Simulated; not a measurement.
# The g tensor of K2NiO2, calculated

Aim: the g tensor that the resonance of K2NiO2 should show and the anisotropy of its spins, with the hyperfine coupling at the magnetic ion.

Main program and level: unnamed code; DFT, PBE+U, plane-wave PAW, PAW set soft_2, collinear spin, scalar-relativistic.

## 1. The structure

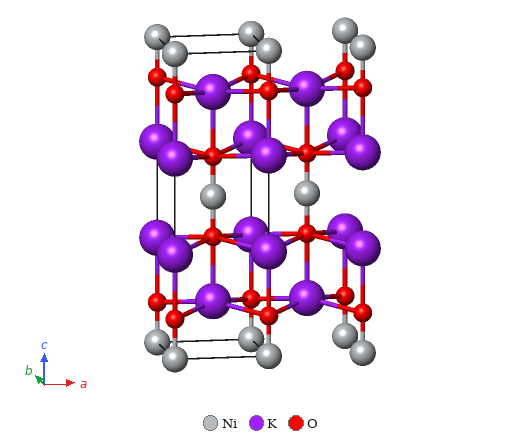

The starting structure, seen slightly off an axis (nickel light grey, potassium purple, oxygen red). 2×1×1 cells are drawn. This picture shows the conventional cell, with its axes. Some periodic images of atoms are drawn too.

The structure is an entry of the Crystallography Open Database.

The primitive cell that is run holds one Ni ion, whose images are parallel to it.

## 2. The main run

One collinear run gives the spin density, also at the nuclei; a second pass then couples the two spin channels by spin-orbit coupling for several directions of the moment, which gives orbital moments and direction energies. U = 5 eV on Ni is meant to offset the tendency of semilocal functionals to spread the spin.

input.yaml reads:

```yaml
crystal:
  lattice:
    - [-1.9764, 1.9764, 6.4192]
    - [1.9764, -1.9764, 6.4192]
    - [1.9764, 1.9764, -6.4192]
  atoms:
    - { symbol: Ni, position: [0.0, 0.0, 0.0], spin: 2.0 }
    - { symbol: K, position: [0.3426, 0.3426, 0.0] }
    - { symbol: K, position: [0.6574, 0.6574, 0.0] }
    - { symbol: O, position: [0.1314, 0.1314, 0.0] }
    - { symbol: O, position: [0.8686, 0.8686, 0.0] }
magnetization:
  spin_polarized: true
kpoints:
  mp_grid: { grid: [6, 6, 6] }
scf:
  lower_state_search: "off"
  occupations: { method: fermi_dirac, width: 0.01 }
hamiltonian:
  xc: pbe
  hubbard: [{ species: Ni, l: d, u_eff: 5 }]
output:
  efg:
    contact_densities: true
    quadrupole_moments_barn: { Ni: 0.162, K: 0.0603, O: -0.02558 }
  forces: true
  eigenstates:
    nscf_kmesh: { grid: [6, 6, 6] }
    top_band: c54
    magnetocrystalline_anisotropy:
      directions:
# [... lines on directions and stored grids left out ...]
```

Command:

```sh
dft run input.yaml --threads 2 --pin off --max-ram 5120MiB --backend cpu --events-out ev --progress --plain --runs-dir out
```

Numbers of over 12 decimals in the logs are rounded to 6 here.

Output:

```text
basis.fft_grid_basis auto: the FFT boxes are laid along the combinations [[1, -1, 0], [0, 1, 0], [1, 0, 1]] of the cell's own vectors, 5.590, 7.001 and 3.953 Å long. The dense box has 40×48×27 points. Along the cell's own vectors, as sized, it would have 48×48×48, 2.13 times as many. Of the 16 symmetry operations that the crystal satisfies within crystal.symmetry.tolerance (time reversal apart; of a slab, those that  [...]
[...]
Engine: dft, x86_64-unknown-linux-gnu
Pseudopotentials: kind: paw
Pseudopotential: Ni, paw, valence charge 18, recommended cutoff 420 eV (normal), Ni.paw
Pseudopotential: K, paw, valence charge 9, recommended cutoff 420 eV (normal), K.paw
Pseudopotential: O, paw, valence charge 6, recommended cutoff 420 eV (normal), O.paw
Functional definition: PBE
  parameter kappa = 0.804
  parameter beta = 0.066725
  exchange = pbe_x(kappa = kappa, mu = beta*pi^2/3)
  correlation = pbe_c(beta = beta)
Crystal: 5 atoms, lattice volume = 100.298 Å³
Basis set: ecut = 420 eV, 1977 PW (Γ), FFT grids on a1−a2, a2, a1+a3, exchange–correlation on 80×96×54 points (8 copies of the dense FFT grid, shifted against one another)
Bands: 30, of which v1, the nominal top of the filled ones, is band 24 counted from 1 (23 counted from 0)
Symmetry: 16 space group operations
Space group: I4/mmm (ITA 139), of the structure as read, at distance tolerance 4.6e-5 Å
Magnetic group: BNS 139.531 (UNI 1191), of the structure as read, at distance tolerance 4.6e-5 Å
k-points: 30 of 216
Non-local potential: Ni, projectors of the file, l = 0: 3, l = 1: 2, l = 2: 3, l = 3: 1
Non-local potential: K, projectors of the file, l = 0: 3, l = 1: 2, l = 2: 2
Non-local potential: O, projectors of the file, l = 0: 2, l = 1: 2, l = 2: 1
PAW form: soft (Blöchl's): semilocal exchange-correlation on the pseudo side does not see the compensation charge
PAW one-centre angular grid: Ni, 590 points (default); XC on 64 Gauss nodes
PAW one-centre angular grid: K, 110 points (default); XC on 64 Gauss nodes
PAW one-centre angular grid: O, 110 points (default); XC on 64 Gauss nodes
Initial density: superposition of atomic densities (chi_scale 0.1, normalization cell, long waves kept (reshape's long-wave potential 0.05 eV rms))
Starting moments: Σ|m| = 2 μB on 1 of 5 sites
Initial wavefunctions: pseudopotential atomic-orbital guess
Functional: x = pbe(κ = 0.804, μ = 0.219515), c = pbe(β = 0.066725)
SCF iter   1: F=—  HF=-10049.574766 eV  |F-HF|=—  |Δ(HF+E_count)|=         —  Δρ=9.86e-2 (↑2.94e-2 ↓9.86e-2)  dr2=1.04e1  dr2_m=1.84e0  M=2.000 μB ∫|m|=2.196 μB  β_m=0.30  ethr=3.10e-3  ⟨swp⟩=9.2  Hψ=8610  notcnv=0
preconditioner: auto → Resta (q_TF=auto, 2.413 Å⁻¹)  ε∞=4.1  [insulator: Δε(μ)=0.101 eV  Ē_g=12.546 eV  σ=0.010 eV  W_gap=0.99  n_scr=24 (ndim 8)  ℏωp=22.2 eV  f_vac=0.000  D(μ)=0.05/eV (n_scr^D=0)  ε∞_Penn≈4.1]
spin=Collinear: Resta preconditioning applied to the charge; magnetization (m = ρ↑ − ρ↓) channel mixes plain (no charge-response kernel on spin).
SCF iter   2: F=—  HF=-10048.917257 eV  |F-HF|=—  |Δ(HF+E_count)|=   6.58e-1  Δρ=4.98e-2 (↑3.85e-2 ↓4.98e-2)  dr2=4.33e0  dr2_m=4.08e-1  M=2.000 μB ∫|m|=2.332 μB  β_m=0.30  ethr=3.10e-3  ⟨swp⟩=3.0  Hψ=4203  notcnv=0  defer=76
SCF iter   3: F=—  HF=-10048.852401 eV  |F-HF|=—  |Δ(HF+E_count)|=   6.49e-2  Δρ=3.47e-2 (↑1.84e-2 ↓3.47e-2)  dr2=8.81e-1  dr2_m=3.95e-1  M=2.000 μB ∫|m|=2.261 μB  β_m=0.30  ethr=3.10e-3  ⟨swp⟩=2.9  Hψ=3300  notcnv=0  defer=70
Mixer restart at iter 3: flushing history
spin-set hold released at iteration 3 (the charge has settled, or the pull on large starting moments outlasts its swing): the magnetisation degrees of freedom join the quasi-Newton model from the next iteration; the mixer history was flushed
SCF iter   4: F=—  HF=-10048.955129 eV  |F-HF|=—  |Δ(HF+E_count)|=   1.03e-1  Δρ=2.32e-2 (↑1.48e-2 ↓2.32e-2)  dr2=5.17e-1  dr2_m=1.84e-1  M=2.000 μB ∫|m|=2.250 μB  β_m=0.65  ethr=1.84e-3  ⟨swp⟩=2.0  Hψ=2561  notcnv=0  defer=74
SCF iter   5: F=—  HF=-10049.306431 eV  |F-HF|=—  |Δ(HF+E_count)|=   3.51e-1  Δρ=3.29e-2 (↑1.07e-2 ↓3.29e-2)  dr2=1.36e0  dr2_m=1.23e-1  M=2.000 μB ∫|m|=2.206 μB  β_m=0.46  ethr=1.08e-3  ⟨swp⟩=3.9  Hψ=3758  notcnv=0  defer=74
SCF iter   6: F=—  HF=-10049.130464 eV  |F-HF|=—  |Δ(HF+E_count)|=   1.76e-1  Δρ=3.32e-3 (↑2.26e-3 ↓3.32e-3)  dr2=2.42e-2  dr2_m=9.91e-4  M=2.000 μB ∫|m|=2.218 μB  β_m=0.62  ethr=1.08e-3  ⟨swp⟩=2.7  Hψ=3343  notcnv=0  defer=80
SCF iter   7: F=—  HF=-10049.139924 eV  |F-HF|=—  |Δ(HF+E_count)|=   9.46e-3  Δρ=1.28e-3 (↑1.13e-3 ↓1.28e-3)  dr2=7.30e-3  dr2_m=9.19e-5  M=2.000 μB ∫|m|=2.207 μB  β_m=0.60  ethr=5.04e-5  ⟨swp⟩=3.2  Hψ=3174  notcnv=0  defer=80
SCF iter   8: F=—  HF=-10049.141329 eV  |F-HF|=—  |Δ(HF+E_count)|=   1.41e-3  Δρ=4.01e-4 (↑4.01e-4 ↓3.84e-4)  dr2=4.60e-4  dr2_m=4.95e-5  M=2.000 μB ∫|m|=2.203 μB  β_m=0.77  ethr=1.52e-5  ⟨swp⟩=2.9  Hψ=2698  notcnv=0  defer=80
SCF iter   9: F=—  HF=-10049.141971 eV  |F-HF|=—  |Δ(HF+E_count)|=   6.42e-4  Δρ=7.39e-4 (↑2.02e-4 ↓7.39e-4)  dr2=7.44e-4  dr2_m=7.54e-5  M=2.000 μB ∫|m|=2.201 μB  β_m=0.77  ethr=9.59e-7  ⟨swp⟩=2.1  Hψ=3375  notcnv=0  defer=80
SCF iter  10: F=—  HF=-10049.142006 eV  |F-HF|=—  |Δ(HF+E_count)|=   3.49e-5  Δρ=4.86e-5 (↑4.52e-5 ↓4.86e-5)  dr2=6.18e-6  dr2_m=6.59e-7  M=2.000 μB ∫|m|=2.201 μB  β_m=0.88  ethr=9.59e-7  ⟨swp⟩=2.0  Hψ=2600  notcnv=0  defer=80
SCF iter  11: F=—  HF=-10049.142015 eV  |F-HF|=—  |Δ(HF+E_count)|=   9.00e-6  Δρ=5.09e-5 (↑1.13e-5 ↓5.09e-5)  dr2=2.83e-6  dr2_m=4.04e-7  M=2.000 μB ∫|m|=2.201 μB  β_m=0.92  ethr=1.29e-8  ⟨swp⟩=2.2  Hψ=2723  notcnv=0  defer=80
SCF iter  12: F=—  HF=-10049.142015 eV  |F-HF|=—  |Δ(HF+E_count)|=   1.70e-8  Δρ=1.15e-5 (↑3.32e-6 ↓1.15e-5)  dr2=1.77e-7  dr2_m=2.66e-8  M=2.000 μB ∫|m|=2.201 μB  β_m=0.96  ethr=5.89e-9  ⟨swp⟩=2.0  Hψ=1998  notcnv=0  defer=80
iter 13 met the thresholds in force, and the SCF goes on: an eigenvalue changes by 0.12 meV, over its tolerance of 0.06 meV (output.eigenvalues, Limitations)
SCF iter  13: F=-10049.142015 eV  HF=-10049.142015 eV  |F-HF|=3.02e-9  |Δ(HF+E_count)|=   5.76e-8  Δρ=1.60e-6 (↑1.60e-6 ↓1.39e-6)  dr2=5.26e-9  dr2_m=6.44e-10  M=2.000 μB ∫|m|=2.201 μB  β_m=0.92  ethr=2.08e-10  ⟨swp⟩=14.7  Hψ=12430  notcnv=0
iter 14 met the thresholds in force, and the SCF goes on: an eigenvalue changes by 0.19 meV, over its tolerance of 0.07 meV (output.eigenvalues, Limitations)
SCF iter  14: F=-10049.142015 eV  HF=-10049.142015 eV  |F-HF|=2.23e-9  |Δ(HF+E_count)|=   5.18e-9  Δρ=1.57e-6 (↑4.76e-7 ↓1.57e-6)  dr2=3.48e-9  dr2_m=3.43e-10  M=2.000 μB ∫|m|=2.201 μB  β_m=1.00  ethr=1.10e-11  ⟨swp⟩=4.9  Hψ=9538  notcnv=0
Mixer restart at iter 14: flushing history
SCF iter  15: F=-10049.142015 eV  HF=-10049.142015 eV  |F-HF|=1.04e-7  |Δ(HF+E_count)|=   1.43e-8  Δρ=8.25e-6 (↑3.09e-6 ↓8.25e-6)  dr2=1.10e-7  dr2_m=6.52e-9  M=2.000 μB ∫|m|=2.201 μB  β_m=1.00  ethr=7.24e-12  ⟨swp⟩=2.0  Hψ=3160  notcnv=0  κ⁻¹=1.0e0(r=1)
SCF iter  16: F=-10049.142015 eV  HF=-10049.142015 eV  |F-HF|=1.30e-9  |Δ(HF+E_count)|=   1.40e-8  Δρ=9.92e-7 (↑3.42e-7 ↓9.92e-7)  dr2=1.40e-9  dr2_m=1.04e-10  M=2.000 μB ∫|m|=2.201 μB  ethr=7.24e-12  ⟨swp⟩=5.0  Hψ=9843  notcnv=0
SCF 1 converged in 16 iterations: F = -10049.142015 eV  dr2 = 1.40e-9
  greatest PAW one-centre occupation: 1.001 electrons in one spin orbital (limit 2), on the Ni atom at site 0 (counted from 0), in its partial waves of l = 1
NSCF: frozen V_eff on 30 k-points
Magnetocrystalline anisotropy: 0 of 30 k-points coupled
Magnetocrystalline anisotropy: 30 of 30 k-points coupled
SCF converged after 16 iterations
an eigenvalue changed by more than its tolerance at an iteration that met the thresholds in force, so the SCF went on 2 times, its first undamped step at iteration 14: the last check found none over its tolerance
Magnetization: 2.0000 μB (25.0000 up, 23.0000 down)
Absolute magnetization: 2.1999 μB (∫|ρ↑−ρ↓|, with the PAW one-centre terms)
Spin contamination: 0.0080 ħ² per cell (⟨S²⟩ above its minimum at these occupations)
Per-site moments (μB) at R_I (Å): [(1.323611, 0.695873), (0.00276489, 1.118481), (0.00276489, 1.118481408), (0.231563, 0.695873376), (0.231563, 0.695873)]
Free energy (F): -10049.142015 eV
Harris-Foulkes:  -10049.142015 eV  (|F-HF|=1.30e-9)
Internal energy: -10049.142015 eV  (E = F + TS)
E sigma→0 (E₀):  -10049.142015 eV
Fermi energy:    5.275386 eV
[...]
--- Forces (eV/Å), atoms counted from 1 ---
  atom   1  Ni     0.00000000     0.00000000    -0.00000000
  atom   2  K     -0.00000000    -0.00000000     0.05549876
  atom   3  K      0.00000000     0.00000000    -0.05549876
  atom   4  O      0.00000000    -0.00000000     1.03539101
  atom   5  O      0.00000000     0.00000000    -1.03539101
  max |Σ_I F_I| component: 5.42e-19 eV/Å
--- PAW observables at the nuclei: V_zz in 10²¹ V/m², potentials from the cell's mean, atoms counted from 1 ---
  atom   1  Ni V_zz =    +1.899350   η = 0.0000   by run symmetry: allowed   C_q = +7.4400 MHz
            electrostatic potential = -3563.005387 V   contact ρ = 130422.108231 e/Å³   contact ρ_s (e/Å³): all electrons -2.319909, valence +1.806445
  atom   2  K  V_zz =    +1.405633   η = 0.0000   by run symmetry: allowed   C_q = +2.0495 MHz
            electrostatic potential = -2064.486358 V   contact ρ = 34767.399510 e/Å³   contact ρ_s (e/Å³): all electrons +0.018796, valence +0.020236
  atom   3  K  V_zz =    +1.405633   η = 0.0000   by run symmetry: allowed   C_q = +2.0495 MHz
            electrostatic potential = -2064.486358 V   contact ρ = 34767.399510 e/Å³   contact ρ_s (e/Å³): all electrons +0.018796, valence +0.020236
  atom   4  O  V_zz =    -0.077609   η = 0.0000   by run symmetry: allowed   C_q = +0.0480 MHz
            electrostatic potential = -620.236533 V   contact ρ = 2158.174331 e/Å³   contact ρ_s (e/Å³): all electrons +0.118188, valence +0.529021
  atom   5  O  V_zz =    -0.077609   η = 0.0000   by run symmetry: allowed   C_q = +0.0480 MHz
            electrostatic potential = -620.236533 V   contact ρ = 2158.174331 e/Å³   contact ρ_s (e/Å³): all electrons +0.118188, valence +0.529021
--- Band table (eV; the first three rows and the last of 60) ---
[...]
Occupation matrices written to <dir>
```

The job ended after 21 s (2 threads of AMD EPYC 9R45, shared host; peak memory 0.69 GiB; 42 s of CPU time).

The cell carries 2.00 μB, S = 1 on each ion. Ni (atom 1) has 2 O at 1.69 Å round it and 1.32 μB in its sphere.

Energies and orbital moments by direction:

```csv
direction,energy (meV),orbital moment (μB),on atom 1 (μB)
[1 0 0],0.0000,0.1784,0.1742
[0 1 0],0.0000,0.1784,0.1742
[0 0 1],1.4404,0.0084,0.0176
[1 1 0],0.0000,0.1784,0.1742
[1 0 1],0.7199,0.0934,0.0959
[0 1 1],0.7199,0.0934,0.0959
[1 1 1],0.4799,0.1218,0.1220
```

With g(n) = 2.0023 + L(n)/S, L and S summed over the cell's ions (S = 1), fitted to a symmetric tensor and averaged over the point group, the principal values are:

```csv
g,axis x,axis y,axis z
2.0107,0.00,0.00,1.00
2.1807,0.00,1.00,0.00
2.1807,1.00,0.00,0.00
```

The direction energies per ion, fitted to a tensor and divided by S(S − 1/2), give D = +23.2 cm⁻¹ (+697 GHz).

Contact couplings, A_iso = (4μ₀/3h) μB g_N μN ρ_s(0)/2S, with the ion's S:

```csv
atom,nucleus,atoms with this value,A_iso (MHz)
1,⁶¹Ni,1,68.7
4,¹⁷O,2,-5.3
2,³⁹K,2,0.3
```

The ion's own value rests on core polarisation and comes out too small in this program at this level.

## 3. Cost against result

No level is known beforehand to be right for these quantities, so the functional, U and numerical settings are varied. All functionals run on PAW datasets made for PBE.

Times are on 2 threads of AMD EPYC 9R45, shared host.

```csv
run,mesh,time,moment (μB),g₁,g₂,g₃,D (MHz),A_iso ⁶¹Ni (MHz),A_iso ¹⁷O (MHz)
PBE+U Ni 5 eV,6×6×6,21 s,2.00,2.0107,2.1807,2.1807,7.0e5,68.7,-5.3
PBE,6×6×6,19 s,2.00,2.0081,2.1192,2.1192,7.9e5,65.6,-6.2
PBE+U Ni 7 eV,6×6×6,20 s,2.00,2.0119,2.2135,2.2135,6.8e5,67.8,-4.5
r2SCAN,6×6×6,14 s,2.00,2.0065,2.0910,2.0910,5.0e5,66.7,-16.3
"PBE+U Ni 5 eV, cutoff 750 eV",6×6×6,26 s,2.00,2.0106,2.1802,2.1802,6.9e5,68.8,-5.3
```

## 4. Results

```yaml
spin: S = 1 on Ni (as for Ni²⁺ d⁸), 2 O at 1.69 Å
g: ⊥ 2.1807, ∥ 2.0107
d: +23.2 cm⁻¹ (+697 GHz)
a_iso_on_ni_atom_1: 68.7 MHz (⁶¹Ni)
a_iso_on_o_atom_4: -5.3 MHz (¹⁷O), unsettled: -16.3 to -4.5 over the runs
a_iso_on_k_atom_2: 0.3 MHz (³⁹K), unsettled: -0.8 to 0.3 over the runs
```

**Reading.** As a paramagnet of local spins, K2NiO2 has S = 1 on each ion and g = ⊥ 2.1807, ∥ 2.0107, with D = +23.2 cm⁻¹ (+697 GHz) (PBE+U Ni 5 eV); the run puts the contact coupling on Ni at 69 MHz. The shift is positive: in a shell more than half full the orbital moment adds to the spin. D > 0: the spin prefers the plane across the main axis. The mean g shift is +0.080 at U = 0 eV, +0.122 at U = 5 eV and +0.144 at U = 7 eV. The run with cutoff 750 eV moves g by 0.0006. Over the levels the principal g values move by up to 0.1225. Over the levels whose D holds up it spans +16.6 cm⁻¹ (+497 GHz) to +26.2 cm⁻¹ (+787 GHz). Forces of up to 1.0 eV/Å remain on the given positions, so the site's shape, and with it g and the couplings, may be off. Orbital moments are counted in the atomic spheres alone, and such calculations usually give late ions like this one too small a g shift. The contact coupling of a d ion comes from core polarisation, which the runs underestimate, at times by more than half, by the functional and perhaps by the program's treatment of the core; the orbital part of the hyperfine coupling isn't included. The parallel pattern is a device, not a claim about the crystal's order. In it the couplings also hold the fields sent by neighbouring ions, which cancel in part in other patterns, so they aren't those of a dilute ion. In a concentrated magnet the direction energies also hold anisotropic exchange.

[Logs are printed without paths, hosts, clocks, repeated set-up lines and the standing remarks that a program may print on its own settings, such as how far it seeks lower states.]

[Hosts, paths, dates, database ids (printed as entryN), source tags and the programs' standing remarks are cut or masked in the printed files.]

[A later check with an all-electron program, on Mn²⁺ in one crystal, gave about the same coupling, so for Mn the shortfall against experiment is probably not the program's treatment of the core; other ions were not checked so.]
